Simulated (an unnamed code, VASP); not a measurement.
**CdSe (Cadmoselite): VASP beside the unnamed code**

Wanted: the spread between two codes on one cell, functional and k mesh. The cell comes out of the VASP series on this material, whose earlier steps may have relaxed, scaled or displaced it; both programs get it as it stands.

Program: the unnamed code. Level of theory: plane waves, with VASP 6.6.1 beside it; relaxation of cell and atoms at PBEsol with D3(BJ) and relaxation of cell and atoms at PBE with D3(BJ). Results are calculated unless marked as measured.

### 1. Set-up

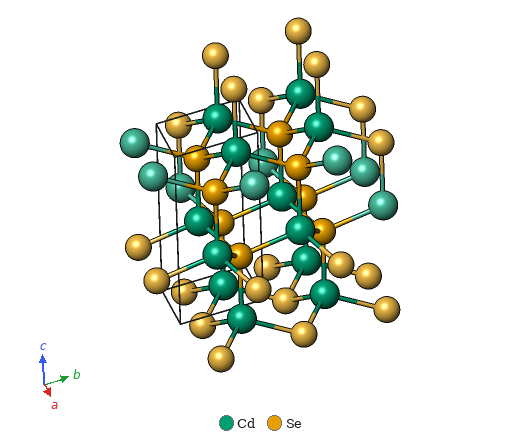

Start, viewed slightly off an axis; cadmium teal, selenium orange. 2×2×1 cells are drawn. Some periodic images of atoms are drawn too.

### 2. The unnamed code: relaxation of cell and atoms, PBEsol with D3(BJ)

The unnamed code runs on its default PAW (the set named soft_2) files.

The relaxed volume is the usual yardstick between codes: its relative difference is about their pressure difference at one cell divided by the bulk modulus.

Input file input.yaml:

```yaml
crystal:
  lattice:
    - [4.2646851414, 0.0, 0.0]
    - [-2.1323425707, 3.6933256716, 0.0]
    - [0.0, 0.0, 6.9619749821]
  atoms:
    - { symbol: Cd, position: [0.6666666667, 0.3333333333, 0.5005949947] }
    - { symbol: Cd, position: [0.3333333333, 0.6666666667, 0.0005949947] }
    - { symbol: Se, position: [0.6666666667, 0.3333333333, 0.8761950053] }
    - { symbol: Se, position: [0.3333333333, 0.6666666667, 0.3761950053] }
hamiltonian:
  xc: pbesol
  pseudopotentials: { kind: paw }
  dispersion: d3bj
kpoints:
  mp_grid: { grid: [6, 6, 4] }
scf:
  occupations: { method: gaussian, width: 0.03 }
relax:
  f_tol: 0.01
  max_steps: 60
  cell: { stress_tol: 0.05 }
output:
  forces: true
  stress: true
```

Command:

```
> dft run input.yaml --threads 4 --pin off --max-ram 9216MiB --backend cpu --events-out ev --progress --plain --runs-dir out
```

Numbers of over 12 decimals in the logs are rounded to 6 here.

What it wrote:

```text
Engine: dft, aarch64-unknown-linux-gnu
Pseudopotentials: kind: paw
Pseudopotential: Cd, paw, valence charge 20, recommended cutoff 420 eV (normal), Cd.paw
Pseudopotential: Se, paw, valence charge 16, recommended cutoff 420 eV (normal), Se.paw
Functional definition: PBEsol
  exchange = pbesol_x
  correlation = pbesol_c
Crystal: 4 atoms, lattice volume = 109.657 Å³
Basis set: ecut = 420 eV, 2129 PW (Γ), exchange–correlation on 60×60×96 points (8 copies of the dense FFT grid, shifted against one another)
Bands: 44, of which v1, the nominal top of the filled ones, is band 36 counted from 1 (35 counted from 0)
Symmetry: 12 space group operations
Space group: P63mc (ITA 186), of the structure as read, at distance tolerance 4.8e-5 Å
k-points: 21 of 144 (time reversal used)
Non-local potential: Cd, projectors of the file, l = 0: 3, l = 1: 2, l = 2: 2, l = 3: 1
Non-local potential: Se, projectors of the file, l = 0: 2, l = 1: 2, l = 2: 3, l = 3: 1
PAW form: soft (Blöchl's): semilocal exchange-correlation on the pseudo side does not see the compensation charge
PAW frozen core: Cd, regenerated for the run's functional, and the local potential with it (the file was generated under x = pbe(κ = 0.804, μ = 0.219515), c = pbe(β = 0.066725))
PAW frozen core: Se, regenerated for the run's functional, and the local potential with it (the file was generated under x = pbe(κ = 0.804, μ = 0.219515), c = pbe(β = 0.066725))
PAW one-centre angular grid: Cd, 590 points (default); XC on 64 Gauss nodes
PAW one-centre angular grid: Se, 590 points (default); XC on 64 Gauss nodes
Initial density: superposition of atomic densities (neutral atoms: chi_scale 0, normalization atom), corrected by the library's trained network
Initial wavefunctions: pseudopotential atomic-orbital guess
Functional: x = pbesol(κ = 0.804, μ = 0.123457), c = pbesol(β = 0.046)
SCF iter   1: F=—  HF=-27220.013746 eV  |F-HF|=—  |Δ(HF+E_count)|=         —  Δρ=4.16e-3  dr2=2.20e-2  ethr=1.77e-3  ⟨swp⟩=6.2  Hψ=3380  notcnv=0  defer=3
preconditioner: auto → Resta (q_TF=auto, 2.544 Å⁻¹)  ε∞=4.1  [insulator: Δε(μ)=0.552 eV  Ē_g=12.126 eV  σ=0.030 eV  W_gap=1.00  n_scr=34 (ndim 8)  ℏωp=21.3 eV  f_vac=0.193  D(μ)=0.00/eV (n_scr^D=0)  ε∞_Penn≈4.1]
SCF iter   2: F=—  HF=-27220.008176 eV  |F-HF|=—  |Δ(HF+E_count)|=   5.57e-3  Δρ=1.59e-3  dr2=4.15e-3  ethr=3.05e-5  ⟨swp⟩=2.0  Hψ=1537  notcnv=0  defer=63
SCF iter   3: F=—  HF=-27220.007428 eV  |F-HF|=—  |Δ(HF+E_count)|=   7.47e-4  Δρ=5.32e-4  dr2=4.58e-4  ethr=5.77e-6  ⟨swp⟩=2.0  Hψ=1174  notcnv=0  defer=63
SCF iter   4: F=—  HF=-27220.007539 eV  |F-HF|=—  |Δ(HF+E_count)|=   1.11e-4  Δρ=1.69e-4  dr2=4.40e-5  ethr=6.37e-7  ⟨swp⟩=2.0  Hψ=1239  notcnv=0  defer=63
SCF iter   5: F=—  HF=-27220.007625 eV  |F-HF|=—  |Δ(HF+E_count)|=   8.58e-5  Δρ=5.08e-5  dr2=3.39e-6  ethr=6.11e-8  ⟨swp⟩=2.1  Hψ=1231  notcnv=0  defer=63
SCF iter   6: F=—  HF=-27220.007630 eV  |F-HF|=—  |Δ(HF+E_count)|=   4.62e-6  Δρ=2.27e-5  dr2=6.31e-7  ethr=4.71e-9  ⟨swp⟩=2.3  Hψ=1552  notcnv=0  defer=63
SCF iter   7: F=-27220.007630 eV  HF=-27220.007630 eV  |F-HF|=9.77e-8  |Δ(HF+E_count)|=   7.56e-7  Δρ=4.66e-6  dr2=3.65e-8  ethr=1.39e-10  ⟨swp⟩=2.6  Hψ=3298  notcnv=0
SCF 1 converged in 7 iterations: F = -27220.007630 eV  dr2 = 3.65e-8
  greatest PAW one-centre occupation: 1.000 electrons in one spin orbital (limit 2), on the Cd atom at site 1 (counted from 0), in its partial waves of l = 0
relax step   1: F+E_penalty+E_count = -27220.00763044 eV  Δ(F+E_penalty+E_count) = +0.000e0 eV  max|allowed force component| = 2.452e-3 eV/Å  Δτ_max = 0.0000 Å  P = -0.337 GPa  Ω = 109.657 Å³  (7 SCF iters, dr2 threshold 1.00e-7 eV, accepted)
[...]
relax step   2: F+E_penalty+E_count = -27220.00839296 eV  Δ(F+E_penalty+E_count) = -7.625e-4 eV  max|allowed force component| = 8.043e-4 eV/Å  Δτ_max = 0.0004 Å  P = +0.116 GPa  Ω = 108.776 Å³  energy of the carried Pulay correction = +1.421e-4 eV  (5 SCF iters, dr2 threshold 2.87e-7 eV, accepted)
[...]
relax step   3: F+E_penalty+E_count = -27220.00843704 eV  Δ(F+E_penalty+E_count) = -4.408e-5 eV  max|allowed force component| = 6.224e-4 eV/Å  Δτ_max = 0.0001 Å  P = -0.001 GPa  Ω = 108.999 Å³  energy of the carried Pulay correction = +1.060e-4 eV  (4 SCF iters, dr2 threshold 3.67e-8 eV, accepted)
[...]
relax step   4: F+E_penalty+E_count = -27220.00833265 eV  Δ(F+E_penalty+E_count) = +1.044e-4 eV  max|allowed force component| = 6.265e-4 eV/Å  Δτ_max = 0.0000 Å  P = -0.001 GPa  Ω = 108.999 Å³  stress off target by 7.86e-4 GPa  SCF on the basis re-selected at this cell (its energy is not comparable with the rows above)  (5 SCF iters)
basis re-selected at this cell: Δ(F+E_penalty+E_count) = +1.044e-4 eV, ΔP = +0.000 GPa vs the last step (what re-selecting the basis moved, of the pressure what is left beyond the Pulay correction that the steps carried, after the strain that the cell walked since its last selection, with what the two solves' SCF thresholds leave and, on support functions, any second-order correction that the steps lacked; it is no m [...]
SCF converged after 5 iterations
Free energy (F): -27220.008333 eV
Harris-Foulkes:  -27220.008333 eV  (|F-HF|=7.28e-12)
Internal energy: -27220.008333 eV  (E = F + TS)
E sigma→0 (E₀):  -27220.008333 eV
Fermi energy:    8.119475 eV
--- Per-component energies (eV) ---
  E_band       = -1761.694808
  E_kinetic    = 1248.699747
  E_local      = -12633.248644  (includes V_loc(G=0)·N_el)
  E_nonlocal   = -1112.369678
  E_hartree    = 6008.603401
  E_xc         = -557.984836
  E_vxc        = -638.828999  (∫ρ·V_xc dr)
  E_paw        = -11763.297149  (= ΣΔE_a)
  E_vpaw       = -643.153146  (= ΣTr[D̂ρ^β])
  E_aug_tail   = -0.001156  (compensation charges beyond the density's cutoff)
  E_ewald      = -8411.894676
  E_disp       = -1.216161  (pairwise vdW)
  E_core_change = 2.700820  (= ΣΔE_core)
  E_smearing   = -0.000000  (= −TS)
  E_closure    = -0.000000  (closes the sum)
  Σ components = -27220.008333   (vs F -27220.008333, Δ=0.00e0)
--- Forces (eV/Å), atoms counted from 1 ---
  atom   1  Cd    -0.00000000     0.00000000     0.00062664
  atom   2  Cd     0.00000000    -0.00000000     0.00062664
  atom   3  Se    -0.00000000     0.00000000    -0.00062635
  atom   4  Se     0.00000000    -0.00000000    -0.00062635
  max |Σ_I F_I| component: 5.79e-7 eV/Å
--- Stress (GPa, compression-positive) ---
       -0.000786       0.000000      -0.000000
        0.000000      -0.000786       0.000000
        0.000000       0.000000      -0.000605
  P = ⅓ Tr σ = -0.0007 GPa (-0.007 kbar)
--- Relaxed structure (3 steps of the walk, 3 accepted, 1 SCFs on fresh bases) ---
  F+E_penalty+E_count = -27220.00833265 eV   max|allowed force component| = 6.265e-4 eV/Å   (the final SCF, on the basis selected at the relaxed cell)
  cell:  # Å, volume = 108.9991 Å³
    - [4.255671, 1.6679231809853804e-19, 3.077545251492444e-19]
    - [-2.127836, 3.685519, -1.538772625746228e-19]
    - [5.02400349305064e-19, 0, 6.949539]
  atoms:
    - { symbol: Cd, position: [0.666667, 0.333333, 0.500667] }
    - { symbol: Cd, position: [0.333333, 0.666667, 0.000666988] }
    - { symbol: Se, position: [0.666667, 0.333333, 0.876123] }
    - { symbol: Se, position: [0.333333, 0.666667, 0.376123] }
```

It took 8.1 s on 4 threads of Arm Neoverse V1, shared host; peak memory 0.44 GiB; 29 s of CPU time.

### 3. VASP: relaxation of cell and atoms, PBEsol with D3(BJ)

The same cell, functional, mesh and smearing now go to VASP, with its own data sets and cutoff.

Lines of VASP's logs that name or quote its potential files are left out.

Input file INCAR:

```
SYSTEM = CdSe
PREC = Accurate
ENCUT = 450
EDIFF = 1E-06
NELM = 100
ISMEAR = 0
SIGMA = 0.03
LREAL = .FALSE.
ALGO = Normal
GGA = PS
IVDW = 12
NBANDS = 24
LORBIT = 11
LWAVE = .FALSE.
LCHARG = .FALSE.
KPAR = 8
IBRION = 2
NSW = 50
ISIF = 3
EDIFFG = -0.006
```

Input file POSCAR:

```
CdSe
1.0
    4.2646851414      0.0000000000      0.0000000000
   -2.1323425707      3.6933256716      0.0000000000
    0.0000000000      0.0000000000      6.9619749821
Cd Se
2 2
Direct
    0.6666666667      0.3333333333      0.5005949947
    0.3333333333      0.6666666667      0.0005949947
    0.6666666667      0.3333333333      0.8761950053
    0.3333333333      0.6666666667      0.3761950053
```

Input file KPOINTS:

```
Automatic mesh
0
Gamma
6 6 4
0 0 0
```

The projector-augmented-wave data sets are Cd and Se (PBE family, release 64).

Command:

```
> mpirun -np 8 vasp_std
```

What it wrote:

```text
[banner, memory and clock lines left out]
running    8 mpi-ranks, on    1 nodes
 distrk:  each k-point on    1 cores,    8 groups
 distr:  one band on    1 cores,    1 groups

 POSCAR found type information on POSCAR CdSe
 POSCAR found :  2 types and       4 ions
|                                                                             |
|           W    W    AA    RRRRR   N    N  II  N    N   GGGG   !!!           |
|           W    W   A  A   R    R  NN   N  II  NN   N  G    G  !!!           |
|           W    W  A    A  R    R  N N  N  II  N N  N  G       !!!           |
|           W WW W  AAAAAA  RRRRR   N  N N  II  N  N N  G  GGG   !            |
|           WW  WW  A    A  R   R   N   NN  II  N   NN  G    G                |
|           W    W  A    A  R    R  N    N  II  N    N   GGGG   !!!           |
|                                                                             |
|     For optimal performance we recommend to set                             |
|       NCORE = 2 up to number-of-cores-per-socket                            |
|     NCORE specifies how many cores store one orbital (NPAR=cpu/NCORE).      |
|     This setting can greatly improve the performance of VASP for DFT.       |
|     The default, NCORE=1 might be grossly inefficient on modern             |
|     multi-core architectures or massively parallel machines. Do your        |
|     Unfortunately you need to use the default for GW and RPA                |
|     calculations (for HF NCORE is supported but not extensively tested      |
|     yet).                                                                   |
|                                                                             |

|                                                                             |
|               ----> ADVICE to this user running VASP <----                  |
|                                                                             |
|     You enforced a specific xc type in the INCAR file but a different       |
|     [... a line on the potential file left out ...]
|     I HOPE YOU KNOW WHAT YOU ARE DOING!                                     |
|                                                                             |

 LDA part: xc-table for (Slater+PW92), standard interpolation
 POSCAR, INCAR and KPOINTS ok, starting setup
 FFT: planning ... GRIDC
 FFT: planning ... GRID_SOFT
 FFT: planning ... GRID
 WAVECAR not read
 entering main loop
       N       E                     dE             d eps       ncg     rms          rms(c)
DAV:   1     0.219760957623E+03    0.21976E+03   -0.16014E+04  1008   0.121E+03
DAV:   2    -0.257862520616E+01   -0.22234E+03   -0.21700E+03  1176   0.312E+02
DAV:   3    -0.130188275687E+02   -0.10440E+02   -0.10413E+02  1208   0.695E+01
DAV:   4    -0.130849134114E+02   -0.66086E-01   -0.66078E-01  1144   0.546E+00
DAV:   5    -0.130854061302E+02   -0.49272E-03   -0.49265E-03  1248   0.421E-01    0.895E+00
DAV:   6    -0.123670122476E+02    0.71839E+00   -0.15149E+00  1320   0.133E+01    0.705E+00
DAV:   7    -0.123300701220E+02    0.36942E-01   -0.55864E-01  1104   0.408E+00    0.282E+00
DAV:   8    -0.123255247511E+02    0.45454E-02   -0.67108E-02  1112   0.284E+00    0.382E-01
DAV:   9    -0.123249288873E+02    0.59586E-03   -0.90079E-03  1184   0.120E+00    0.122E-01
DAV:  10    -0.123249398366E+02   -0.10949E-04   -0.82678E-04  1144   0.325E-01    0.613E-02
DAV:  11    -0.123249994830E+02   -0.59646E-04   -0.17270E-04  1128   0.966E-02    0.250E-02
DAV:  12    -0.123249889588E+02    0.10524E-04   -0.73610E-05  1232   0.994E-02    0.945E-03
DAV:  13    -0.123249905915E+02   -0.16326E-05   -0.93223E-06  1072   0.243E-02    0.626E-03
DAV:  14    -0.123249901910E+02    0.40048E-06   -0.15049E-06   904   0.929E-03
   1 F= -.13533507E+02 E0= -.13533507E+02  d E =-.135335E+02
 curvature:   0.00 expect dE= 0.000E+00 dE for cont linesearch  0.000E+00
 trial: gam= 0.00000 g(F)=  0.300E-05 g(S)=  0.105E-03 ort = 0.000E+00 (trialstep = 0.100E+01)
 search vector abs. value=  0.108E-03
 bond charge predicted
       N       E                     dE             d eps       ncg     rms          rms(c)
DAV:   1    -0.123239311878E+02    0.10594E-02   -0.27975E-02  1088   0.170E+00    0.261E-01
DAV:   2    -0.123227731435E+02    0.11580E-02   -0.31825E-03  1088   0.692E-01    0.896E-02
DAV:   3    -0.123226614529E+02    0.11169E-03   -0.30413E-04  1080   0.143E-01    0.783E-02
DAV:   4    -0.123226478219E+02    0.13631E-04   -0.30550E-05  1104   0.358E-02    0.117E-02
DAV:   5    -0.123226467313E+02    0.10906E-05   -0.94897E-06  1112   0.363E-02    0.556E-03
DAV:   6    -0.123226471522E+02   -0.42097E-06   -0.10767E-06   560   0.901E-03
   2 F= -.13533529E+02 E0= -.13533529E+02  d E =-.227710E-04
 trial-energy change:   -0.000023  1 .order   -0.000030   -0.000108    0.000049
 step:   0.6271(harm=  0.6870)  dis= 0.00012  next Energy=   -13.533539 (dE=-0.323E-04)
 bond charge predicted
       N       E                     dE             d eps       ncg     rms          rms(c)
DAV:   1    -0.123237199763E+02   -0.10732E-02   -0.39265E-03  1080   0.638E-01    0.985E-02
DAV:   2    -0.123235608648E+02    0.15911E-03   -0.44308E-04  1088   0.258E-01    0.335E-02
DAV:   3    -0.123235444403E+02    0.16424E-04   -0.42300E-05  1064   0.536E-02    0.293E-02
DAV:   4    -0.123235401986E+02    0.42417E-05   -0.42434E-06  1016   0.132E-02    0.442E-03
DAV:   5    -0.123235395894E+02    0.60917E-06   -0.12691E-06   504   0.135E-02
   3 F= -.13533539E+02 E0= -.13533539E+02  d E =-.322157E-04
 curvature:  -0.33 expect dE=-0.678E-06 dE for cont linesearch -0.195E-06
 trial: gam=-0.05489 g(F)=  0.144E-05 g(S)=  0.607E-06 ort = 0.800E-05 (trialstep = 0.925E+00)
 search vector abs. value=  0.150E-05
 reached required accuracy - stopping structural energy minimisation
```

Parts of OUTCAR (step 3):

```text
ion  position               nearest neighbor table
   1  0.667  0.333  0.501-   4 2.61   4 2.61   4 2.61   3 2.61
   2  0.333  0.667  0.001-   3 2.61   3 2.61   3 2.61   4 2.61
   3  0.667  0.333  0.876-   2 2.61   2 2.61   2 2.61   1 2.61
   4  0.333  0.667  0.376-   1 2.61   1 2.61   1 2.61   2 2.61

  LATTYP: Found a hexagonal cell.
 ALAT       =     4.2646851414
 C/A-ratio  =     1.6324710386

 Subroutine GETGRP returns: Found 12 space group operations
 (whereof  6 operations were pure point group operations)

The static configuration has the point symmetry C_3v.
 The point group associated with its full space group is C_6v.

 Found     21 irreducible k-points:

   k-points           NKPTS =     21   k-points in BZ     NKDIM =     21   number of bands    NBANDS=     24

   dimension x,y,z NGX =    30 NGY =   30 NGZ =   48
   dimension x,y,z NGXF=    60 NGYF=   60 NGZF=   96

   ENCUT  =  450.0 eV  33.07 Ry    5.75 a.u.   7.38  7.38 12.04*2*pi/ulx,y,z

   NELECT =      36.0000    total number of electrons

 k-points in reciprocal lattice and weights: Automatic mesh
   0.00000000  0.00000000  0.00000000       0.007
   0.16666667  0.00000000  0.00000000       0.042
   0.33333333  0.00000000  0.00000000       0.042
   0.50000000  0.00000000  0.00000000       0.021
   0.16666667  0.16666667  0.00000000       0.042
   0.33333333  0.16666667  0.00000000       0.083
   0.33333333  0.33333333  0.00000000       0.014
   0.00000000  0.00000000  0.25000000       0.014
   0.16666667  0.00000000  0.25000000       0.083
[...]
0.33333333  0.16666667  0.50000000       0.083
   0.33333333  0.33333333  0.50000000       0.014

 Edisp (eV)   -1.21088

 average (electrostatic) potential at core
       1 -39.7281       2 -39.7281       3 -56.2623       4 -56.2623

 E-fermi :   1.1989

 k-point     1 :       0.0000    0.0000    0.0000
  band No.  band energies     occupation
    ...
     14       0.2229      2.00000
     15       0.2229      2.00000
     16       0.9811      2.00000
     17       1.0385      2.00000
     18       1.0385      2.00000
     19       1.6332      0.00000
     20       3.1617      0.00000
     21       6.8123      0.00000
     22       6.8123      0.00000
     23       7.0928      0.00000
    ...

 k-point     2 :       0.1667    0.0000    0.0000
  band No.  band energies     occupation
    ...
     14      -0.8804      2.00000
     15      -0.4301      2.00000
     16      -0.1192      2.00000
     17       0.7584      2.00000
     18       0.8318      2.00000
     19       3.0004      0.00000
     20       4.1529      0.00000
     21       6.1724      0.00000
     22       7.1895      0.00000
     23       7.1936      0.00000
    ...

 k-point     3 :       0.3333    0.0000    0.0000
  band No.  band energies     occupation
    ...
     14      -2.1743      2.00000
     15      -1.7555      2.00000
     16      -0.6900      2.00000
     17       0.1154      2.00000
     18       0.4247      2.00000
     19       3.9966      0.00000
     20       4.3861      0.00000
     21       5.9951      0.00000
     22       6.8212      0.00000
     23       7.4630      0.00000
    ...

 Edisp (eV)   -1.21000

  Total      -0.00499    -0.00499     0.00076     0.00000    -0.00000     0.00000
  in kB      -0.07297    -0.07297     0.01118     0.00000    -0.00000     0.00000
  external pressure =       -0.04 kB  Pullay stress =        0.00 kB

  energy-cutoff  :      450.00
  volume of cell :      109.52
      direct lattice vectors                 reciprocal lattice vectors
     4.262961957  0.000000000  0.000000000     0.234578683  0.135434066  0.000000000
    -2.131480979  3.691833350 -0.000000000     0.000000000  0.270868131  0.000000000
     0.000000000  0.000000000  6.959075862    -0.000000000  0.000000000  0.143697241

 POSITION                                       TOTAL-FORCE (eV/Angst)
 -----------------------------------------------------------------------------------
      2.13148      1.23061      3.48380         0.000000      0.000000      0.002734
     -0.00000      2.46122      0.00426        -0.000000     -0.000000      0.002734
      2.13148      1.23061      6.09739         0.000000      0.000000     -0.002734
     -0.00000      2.46122      2.61785        -0.000000     -0.000000     -0.002734
 -----------------------------------------------------------------------------------
    total drift:                               -0.000000      0.000000      0.001743

  FREE ENERGIE OF THE ION-ELECTRON SYSTEM (eV)
  ---------------------------------------------------
  free  energy   TOTEN  =       -13.5335387555 eV

  energy  without entropy=      -13.5335387555  energy(sigma->0) =      -13.53353876

 reached required accuracy - stopping structural energy minimisation

 total charge
# of ion       s       p       d       tot
------------------------------------------
    1        0.452   0.333   9.551  10.336
    2        0.452   0.333   9.551  10.336
    3        1.444   2.394   0.025   3.863
    4        1.444   2.394   0.025   3.863
--------------------------------------------------
tot          3.791   5.455  19.152  28.398

[... 3 further parts left out ...]
```

CONTCAR:

```
CdSe
   1.00000000000000
     4.2629619571413659    0.0000000000000000    0.0000000000000000
    -2.1314809785706830    3.6918333502566143   -0.0000000000000000
     0.0000000000000000    0.0000000000000000    6.9590758616677828
  Cd              Se
     2     2
Direct
     0.6666666667000030    0.3333333332999970    0.5006121202001391
     0.3333333332999970    0.6666666667000030    0.0006121202001392
     0.6666666667000030    0.3333333332999970    0.8761778797998606
     0.3333333332999970    0.6666666667000030    0.3761778797998606
```

(Continued in part 2 of 2.)

[Lines on the potential files, build, host, timing and source positions are cut from VASP's logs without a mark.]

[Logs are printed without paths, hosts, clocks, repeated set-up lines and the standing remarks that a program may print on its own settings, such as how far it seeks lower states.]

[Hosts, paths, dates, database ids (printed as entryN), source tags and the programs' standing remarks are cut or masked in the printed files.]
